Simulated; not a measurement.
# Rb_Al in AlN (F-43m), charge −1, part 2 of 2

Aim: the structure, spin and electronic states of Rb_Al in AlN (F-43m) with charge −1. The model is a cell of 54 host atoms with 1 Al taken out and 1 Rb put in.

Plane-wave PAW DFT, r2SCAN; relaxation and single points of a defect supercell at fixed charge in a uniform background.

So far: The structure; Relaxation, r2SCAN.

## Step 2: Relaxation, r2SCAN (continued)

Level of this step: plane-wave PAW DFT, r2SCAN; relaxation of all atoms of a defect supercell at fixed charge in a uniform background; PAW set soft_1.

The steps of the relaxation:

```
step  energy less that of the first step (eV)  largest force component (eV/Å)
   1                                   0.0000                          6.9895
   2                                  -6.4280                          3.5456
   3                                  -9.3718                          1.4979
   4                                  -9.9250                          0.2086
   5                                  -9.9367                          0.0836
   6                                  -9.9075                          0.3227
   7                                  -9.9412                          0.0321
   8                                  -9.9419                          0.0195
```

Relaxation step 6 was tried and not accepted.

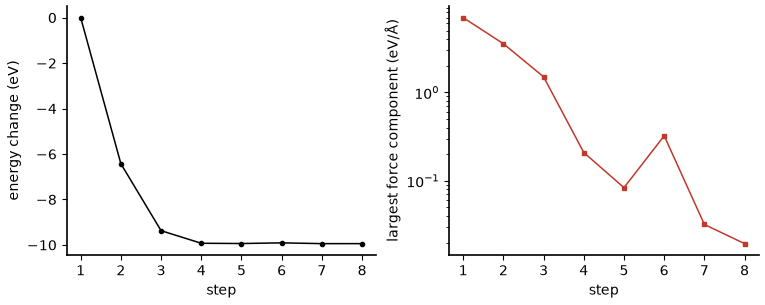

Energy and largest force along the relaxation.

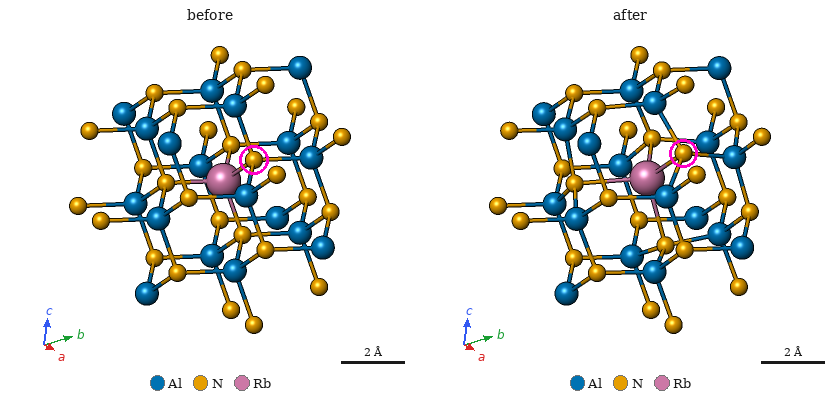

Before and after: the atoms that start within 5 Å of the centre. N36, which moves most, is ringed if it is among them.

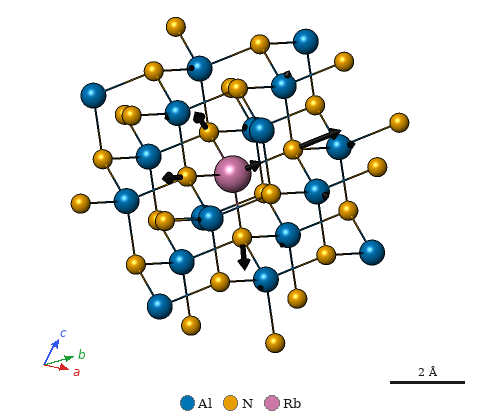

Displacements in the relaxation from the typed sites near the centre, exaggerated, the mean shift taken out; the longest in the cell stands for 0.61 Å.

The atoms that moved most (Å, from the sites as typed, ahead of the random displacement, the mean shift of all atoms taken out):

```
atom      dx      dy      dz  length
 N36   0.355   0.355   0.355   0.615
 N18   0.192  -0.217  -0.218   0.362
 N34  -0.218  -0.217   0.192   0.362
 N30  -0.217   0.191  -0.217   0.362
Rb35   0.141   0.140   0.141   0.243
Al23   0.073  -0.019   0.072   0.104
Al53  -0.019   0.072   0.072   0.104
Al31   0.072   0.072  -0.019   0.104
```

The largest force component ends at 0.0195 eV/Å, within the tolerance of 0.02 eV/Å. The energy fell by 9.94 eV, counted from the randomly displaced start.

Neighbours of Rb35 at the end:

```
atom  distance (Å)
 N36         2.263
 N34         2.348
 N18         2.348
 N30         2.348
Al23         2.997
Al31         2.998
Al53         2.998
Al21         3.125
Al13         3.125
 Al5         3.125
Al51         3.125
Al25         3.126
Al47         3.126
```

## Step 3: Single point

Defect states can disperse in a cell of this size, so the energy is taken again at a 2×2×2 shifted mesh, on the relaxed structure. This run also reports how far each state near the gap is spread, and the spin density at the nuclei.

The sampling is now a 2×2×2 shifted mesh.

The input, qm1_M1.point/input.yaml:

```yaml
crystal:
  checkpoint: "../qm1_M1.relax.run"
  host: checkpoint
total_charge: -1
basis:
  ecutwfc: 500
  xc_grid: 2
hamiltonian:
  xc: r2scan
  pseudopotentials: { kind: paw, paw: { folder: soft_1 } }
kpoints:
  mp_grid: { grid: [2, 2, 2], shift: [0.5, 0.5, 0.5] }
magnetization:
  spin_polarized: true
  initial_magnetization: 1
  spin_locking: { lock_magnetization: hard }
scf:
  occupations: { method: fermi_dirac, width: 0.01 }
  max_iter: 80
output:
  forces: true
  eigenvalues: true
  charged_corrections:
    epsilon: 4.64
    static_epsilon: 8.51
    defect_position: [0.333333, 0.666667, 0.666667]
  eigenstates: { localisation: true }
  populations: true
  efg: {}
checkpoint:
  read: "../qm1_M1.relax.run"
  write: "../qm1_M1.point.run"
  compress: false
  write_wavefunctions: false
  write_every: 100000
```

Run with:

```
dft run input.yaml --threads 4 --pin off --max-ram 7536MiB --backend cpu --events-out ev --progress --plain --runs-dir out
```

Numbers of over 12 decimals in the logs are rounded to 6 here.

Log:

```text
[...]
crystal.checkpoint: the structure is that of <dir>, a `relax` run, at its step 8: its result, under r2scan at a charge of -1 e; 54 atoms read, 0 with a starting moment; crystal.structure_sha256 for this input is
Rb: output.efg is read without spin–orbit coupling, which moves field gradients at and beside such atoms by some per cent and up to a factor of two; PAW files take it under magnetization.noncollinear and magnetization.spin_orbit
[...]
Crystal: 54 atoms, lattice volume = 563.102 Å³
Basis set: ecut = 500 eV, 14331 PW (Γ), exchange–correlation on 144×144×144 points (8 copies of the dense FFT grid, shifted against one another)
Bands: 166, of which v1, the nominal top of the filled ones, is band 112 counted from 1 (111 counted from 0)
Symmetry: 1 space group operations
[...]
k-points: 4 of 8 (time reversal used)
[...]
Stability of the state it starts from, as read at its close in the collinear treatment: not read, because the mixer in use, unlike msr1, does not test its closes by its own steps (another_mixer); its run was given moments
Starting moments: Σ|m| = 1 μB on 54 of 54 sites; this step starts from the density that it was given
[...]
SCF iter  10: F=-27785.219774 eV  HF=-27785.219774 eV  |F-HF|=2.84e-9  |Δ(HF+E_count)|=   1.43e-8  Δρ=1.48e-6 (↑1.38e-6 ↓1.48e-6)  dr2=2.95e-8  dr2_τ=3.90e-10  dr2_m=5.12e-10  M=1.000 μB ∫|m|=1.158 μB  ethr=4.48e-11  ⟨swp⟩=8.2  Hψ=4748  notcnv=0
SCF 1 converged in 10 iterations: F = -27785.219774 eV  dr2 = 2.95e-8
[...]
this state was not tested for a lower state beside it, because the mixer in use, unlike msr1, does not test its closes by its own steps (another_mixer; see scf.mixing.algorithm and scf.lower_state_search)
SCF converged after 10 iterations
Magnetization: 1.0000 μB (112.0000 up, 111.0000 down)
Absolute magnetization: 1.1600 μB (∫|ρ↑−ρ↓|, with the PAW one-centre terms)
[...]
Per-site moments (μB) at R_I (Å): [(2.2994535349175608e-5, 0.781051), (-0.000414113, 0.782663), (-1.5028909036771224e-5, 0.780040), [... 51 left out ...]
Free energy (F): -27785.219774 eV
[...]
Internal energy: -27785.219774 eV  (E = F + TS)
E sigma→0 (E₀):  -27785.219774 eV
Fermi energy:    9.068335 (↑ 9.994882, ↓ 9.068335) eV
[...]
--- Forces (eV/Å), atoms counted from 1 ---
  atom   1  Al     0.02658016     0.05532630     0.05567194
  atom   2  N     -0.03429468    -0.03642159    -0.03837215
  [... 2 atoms left out ...]
  atom   5  Al     0.05418462     0.01619617     0.07978148
  [... 7 atoms left out ...]
  atom  13  Al     0.06134892     0.07255425     0.01648995
  [... 3 atoms left out ...]
  atom  17  Al     0.00764430     0.04235079     0.03797978
  atom  18  N     -0.12053190    -0.07101218    -0.07111083
  [... 10 atoms left out ...]
  atom  29  Al     0.04344187     0.01430073     0.04018353
  atom  30  N     -0.06635137    -0.12225343    -0.06636846
  [... 2 atoms left out ...]
  atom  33  Al     0.03626572     0.03787952     0.00119805
  atom  34  N     -0.07216309    -0.07172477    -0.11592597
  atom  35  Rb     0.16307371     0.16575047     0.16056414
  atom  36  N     -0.12038665    -0.12446733    -0.12012737
  [... 18 atoms left out ...]
  max |Σ_I F_I| component: 3.87e-2 eV/Å
--- PAW observables at the nuclei: V_zz in 10²¹ V/m², potentials from the cell's mean, atoms counted from 1 ---
  [... 8 lines on atoms farther from the defect left out ...]
  atom   5  Al V_zz =    +1.909732   η = 0.8258   by run symmetry: allowed
            electrostatic potential = -1231.690260 V   contact ρ = 10108.491748 e/Å³   contact ρ_s (e/Å³): all electrons -0.009885, valence -0.009838
  [... 14 lines on atoms farther from the defect left out ...]
  atom  13  Al V_zz =    +1.903104   η = 0.8335   by run symmetry: allowed
[...]
atom  17  Al V_zz =    -2.118234   η = 0.4640   by run symmetry: allowed
[...]
atom  18  N  V_zz =    -3.627791   η = 0.0039   by run symmetry: allowed
[...]
atom  29  Al V_zz =    -2.114754   η = 0.4614   by run symmetry: allowed
[...]
atom  30  N  V_zz =    -3.629938   η = 0.0038   by run symmetry: allowed
[...]
atom  33  Al V_zz =    -2.121791   η = 0.4656   by run symmetry: allowed
[...]
atom  34  N  V_zz =    -3.629264   η = 0.0040   by run symmetry: allowed
[...]
atom  35  Rb V_zz =    +5.576602   η = 0.0055   by run symmetry: allowed
[...]
atom  36  N  V_zz =    +5.922772   η = 0.0007   by run symmetry: allowed
[...]
--- Charged-cell corrections in eV (Makov–Payne, q = -1.000 e, ε = 4.640 of the electrons, 8.510 with the ions) ---
[...]
E_corr1          = +0.542727  (monopole, q²α_M/2εL)
  F Makov-Payne    = n/a  (the rows are of the electrons' constant alone; dft place-levels tells what screens the charge)
[...]
--- Band table (eV; the first three rows and the last of 8) ---
[...]
[... further k-points left out ...]
--- Löwdin populations: 54 sites ---
  site symbol       q [e]    m [muB]
     0     Al      1.8973     0.0002
     1      N      6.0501    -0.0005
  [... 2 atoms left out ...]
     4     Al      1.9217     0.0001
  [... 7 atoms left out ...]
    12     Al      1.9216     0.0001
  [... 3 atoms left out ...]
    16     Al      1.9170    -0.0025
    17      N      6.1663     0.0453
  [... 10 atoms left out ...]
    28     Al      1.9170    -0.0025
    29      N      6.1661     0.0453
  [... 2 atoms left out ...]
    32     Al      1.9170    -0.0024
    33      N      6.1664     0.0451
    34     Rb      7.8645     0.0622
    35      N      5.8794     0.7253
  [... 18 atoms left out ...]
  spilling = 0.008561 (of n_electrons = 223.000000)
```

Wall time 87 s (4 threads of Arm Neoverse V2, shared host); peak memory 3 GiB.

Under r2SCAN at a 2×2×2 shifted mesh the largest force component on this structure is 0.17 eV/Å, so it isn't at rest in these settings.

States next to the filling edge at the first k-point, on the run's own zero (eigenstates.tsv). The participation number counts the atoms that a state is spread over, of 54; bands count from 0.

```
spin  band  energy (eV)  occupation  participation  largest share on  share
down   105        6.774        1.00           14.5               N30   0.11
down   106        6.922        1.00           19.7               N30   0.09
down   107        6.923        1.00           19.7               N54   0.11
down   108        7.595        1.00            7.5               N34   0.20
down   109        8.614        1.00            4.6               N34   0.41
down   110        8.616        1.00            4.5               N30   0.39
down   111        9.447        0.00            2.9               N36   0.57
down   112       11.970        0.00           48.7              Al37   0.03
down   113       12.163        0.00           46.4              Al15   0.04
down   114       12.164        0.00           46.4              Al11   0.04
down   115       12.255        0.00           51.5               N38   0.03
  up   106        6.814        1.00            7.0               N36   0.32
  up   107        6.862        1.00           21.6               N18   0.08
  up   108        6.863        1.00           21.6               N30   0.08
  up   109        7.954        1.00            8.9               N34   0.16
  up   110        8.498        1.00            4.5               N34   0.40
  up   111        8.500        1.00            4.5               N30   0.40
  up   112       11.950        0.00           48.8              Al37   0.03
  up   113       12.160        0.00           46.4              Al15   0.04
  up   114       12.161        0.00           46.4              Al11   0.04
  up   115       12.220        0.00           51.7               N38   0.03
  up   116       12.752        0.00           45.3              Al11   0.03
```

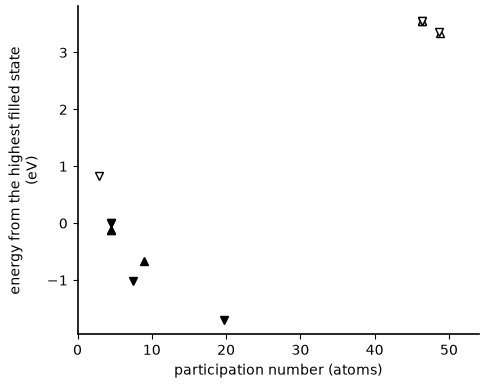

States next to the filling edge at the first k-point: energy against spread. Filled marks are occupied, open marks empty; triangles up and down are the spins.

Under r2SCAN at the first k-point of a 2×2×2 shifted mesh, the highest filled state is spin down, spread over 5 of 54 atoms, and the lowest empty one, 0.83 eV above it, is spin down, spread over 3 of 54 atoms.

Löwdin populations of the atoms near the centre, and their excess over far atoms of the same element, which can also hold differences between inequivalent host sites (the log counts sites from 0):

```
atom  distance from the centre (Å)  electrons  excess
Rb35                          0.25      7.865       -
 N18                          2.25      6.166   0.108
 N34                          2.25      6.166   0.108
 N30                          2.26      6.166   0.108
 N36                          2.51      5.879  -0.179
Al17                          3.10      1.917   0.024
Al33                          3.11      1.917   0.024
 Al5                          3.11      1.922   0.029
```

The largest moments in the atoms' spheres: N36 0.52, Rb35 0.07, N54 0.04, N32 0.04, N24 0.04, N30 0.03 μB.

Contact couplings A = (2/3) μ0 ge μB gN μN ρs / (2S h), for each element's most abundant magnetic isotope:

```
atom  isotope  distance from the centre (Å)  contact spin density (e/Å³)  A (MHz)
 N36      14N                          2.51                        0.784     37.6
Rb35     85Rb                          0.25                        0.406     26.0
Al31     27Al                          3.19                      -0.0950    -16.4
Al53     27Al                          3.20                      -0.0950    -16.4
Al23     27Al                          3.19                      -0.0949    -16.4
Al33     27Al                          3.11                       0.0241      4.2
Al17     27Al                          3.10                       0.0241      4.2
Al29     27Al                          3.11                       0.0238      4.1
 N54      14N                          4.75                       0.0675      3.2
 N32      14N                          4.75                       0.0675      3.2
```

From the caveats of place-levels on the r2SCAN run of this state at a 2×2×2 shifted mesh, each cut to its opening words:

- charge −1 (1 μB): its alignment with the host at atomic sites is doubtful: the mean over the far sites moves by +0.4279 eV from their farther parts to their nearer, more than [...]
- charge −1 (1 μB): its sublattices stand up to 0.0035 Å off the host's, which by the two runs' forces adds about +0.01 eV to its energy against the host's, and moves the band [...]
- charge −1 (1 μB): flagged: stability check not made

## Step 4: Results

| Quantity | Value |
| --- | --- |
| charge | −1 |
| total moment | 1.00 μB, locked in the input |
| energy gained in the first finished relaxation of this state as set up | 9.94 eV, from the randomly displaced start |
| largest displacement from the ideal sites | 0.61 Å |
| neighbours of Rb35 | N 2.26, N 2.35, N 2.35, N 2.35, Al 3.00, Al 3.00, Al 3.00 Å |
| correction by place-levels, image charge and alignment (r2SCAN) | -0.01 eV |
| move of Rb35 off its site | 0.24 Å |
| highest filled state at the first k-point | spin down, spread over 5 of 54 atoms |
| lowest empty state at the first k-point | 0.83 eV above it, spin down, spread over 3 of 54 atoms |
| largest moment in an atom's sphere | 0.52 μB on N36 |

In words: At charge −1 the cell relaxes by 9.94 eV from its start (a figure that depends in part on that start) in its first finished relaxation; after the last one (r2SCAN) atoms stand up to 0.61 Å from the ideal sites; at the first k-point the highest filled state is spread over 5 of 54 atoms and the lowest empty one lies 0.83 eV above it. place-levels (r2SCAN) holds charge −1 at 1 μB, and puts (0/−1) at 2.05 eV and (−1/−2) at 2.96 eV above the valence top, with a gap of 3.92 eV. The energy fell by 9.942 eV from the randomly displaced start; against the sites as typed, N36 ends farthest off, by 0.61 Å, once the mean shift is taken out. Against a neutral run at the same places, place-levels reads the difference in charge as narrow (1.09 Å where it is widest against the cell, wide from 1.31 Å); the carrier so read can be that of either run. Keep in mind: r2SCAN makes the gap too small and tends to spread out bound carriers; force components of up to 0.17 eV/Å remain in a run at the final settings.

[Logs are printed without paths, hosts, clocks, repeated set-up lines and the standing remarks that a program may print on its own settings, such as how far it seeks lower states.]

[Hosts, paths, dates, database ids (printed as entryN), source tags and the programs' standing remarks are cut or masked in the printed files.]

[A defect's name tells the site on which it was built; relaxed atoms can leave that site.]

[For some hosts the program warned that the k-mesh of the response run may be too coarse for force constants and the static dielectric constant; such warnings are not shown here.]
